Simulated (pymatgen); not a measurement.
# Neutron powder lines of LuFe₄Ge₂

LuFe₄Ge₂ is tetragonal, space group P4₂/mnm (No. 136). What is shown is a simulation from the crystal structure: neutrons of 1.909 Å, from 5° to 90°, kinematic theory, B factors of 0.9 to 1.6 Å². Lines under 0.5 % of the strongest are left out.

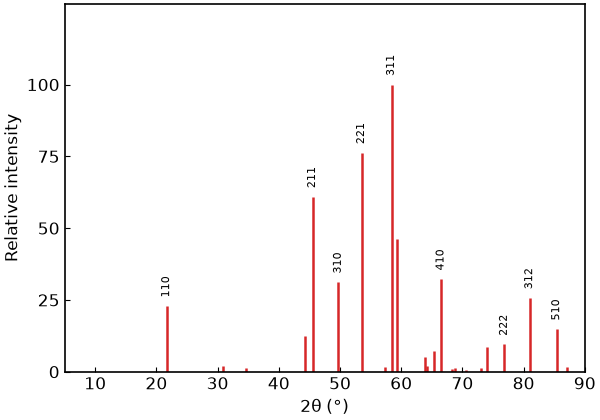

## Questions

1. What d belongs to the highest line, at 2θ = 58.42°?
2. Where would the line at 49.75° stand with neutrons of 2.4 Å?
3. (410) stands at 66.52° and (002) at 59.32°. What are a and c of this tetragonal cell?

## Answers

1. d = λ / (2 sin θ) = 1.9090 / (2 × sin 29.210°) = 1.956 Å; the planes are (311).
2. The spacing stays at 2.269 Å, so sin θ = 2.4 / (2 × 2.269) = 0.5289 and 2θ = 63.9°.
3. (410) gives a = d√(h² + k²) = 1.740 × 4.123 = 7.17 Å; (002) gives c = 2d = 2 × 1.929 = 3.86 Å.

Measured cost: 1.3 s on 1 thread of Arm Neoverse V2, shared host (pymatgen, neutron powder pattern, LuFe4Ge2).
